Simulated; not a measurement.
The structure in question:

```
CELL_PARAMETERS angstrom
3.39158 0.00000 0.00000
-1.69579 2.93719 0.00000
0.00000 0.00000 18.48895
ATOMIC_POSITIONS crystal
Lu 0.66667 0.33333 0.83333
Ag 0.00000 0.00000 0.00000
O 0.00000 0.00000 0.88949
O 0.33333 0.66667 0.77717
Lu 0.33333 0.66667 0.16667
Ag 0.66667 0.33333 0.33333
O 0.66667 0.33333 0.22283
O 0.00000 0.00000 0.11051
Lu 0.00000 0.00000 0.50000
Ag 0.33333 0.66667 0.66667
O 0.33333 0.66667 0.55616
O 0.66667 0.33333 0.44384
```

> Characterise the structure given above.

It has the composition LuAgO$_{2}$. The lattice is rhombohedral (trigonal R) and the space group R-3m (No. 166). The prototype is delafossite (3R) type. The cell comprises 3 formula units: 3 Lu, 3 Ag, 6 O. Lu is coordinated by six O in a distorted octahedral arrangement at 2.22 Å. Each Ag has two O in a linear arrangement at 2.04 Å. The neighbours of O are three Lu and one Ag in a distorted tetrahedral arrangement (2.22 Å to Lu, 2.04 Å to Ag). The bonds build a three-dimensional framework.

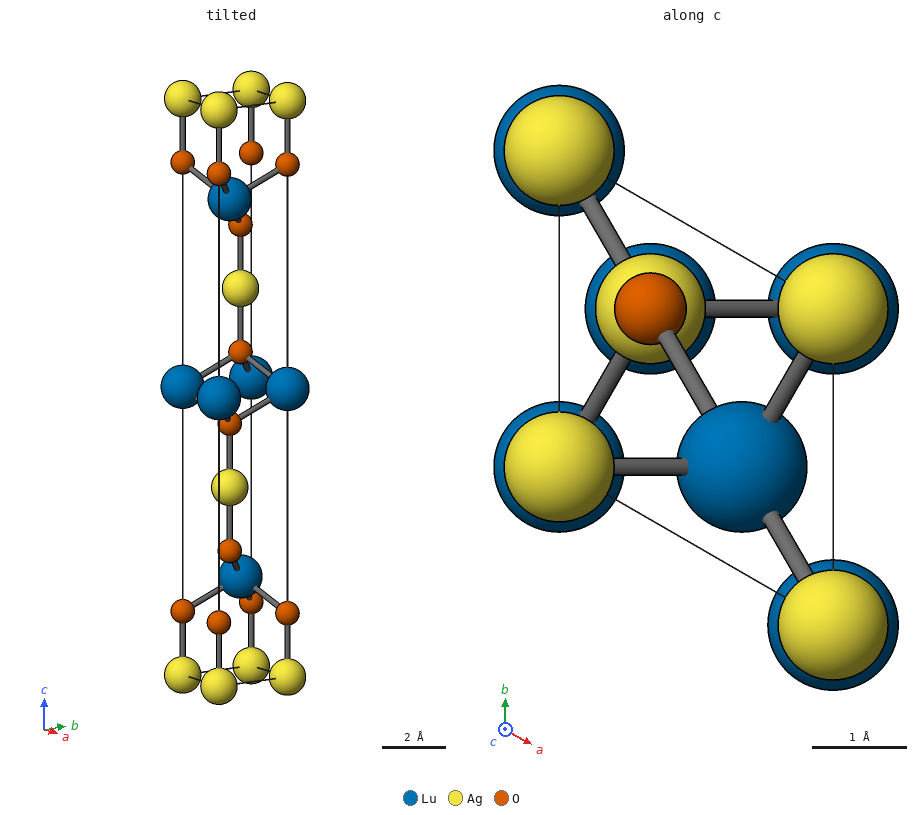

The figure gives a ball-and-stick picture of the atoms, viewed slightly off an axis and along the c axis. Lines trace the edges of the conventional unit cell. Colours: lutetium blue, silver yellow, oxygen orange.

It goes back to a structure listed in the Materials Project. Earlier steps of the study may have refined or changed the cell and positions. It was set up as input for a calculation with the program.

The PBEsol phonon run behind this was stopped at its time limit after 9.4 min of wall time on 2 threads of Arm Neoverse N1, with a peak memory of 1.5 GiB. The command was `dft run input.yaml --threads 2 --pin off --max-ram 2211MiB --backend cpu --events-out ev --progress --plain --runs-dir out`. The host was shared with other jobs. The program was a development build.
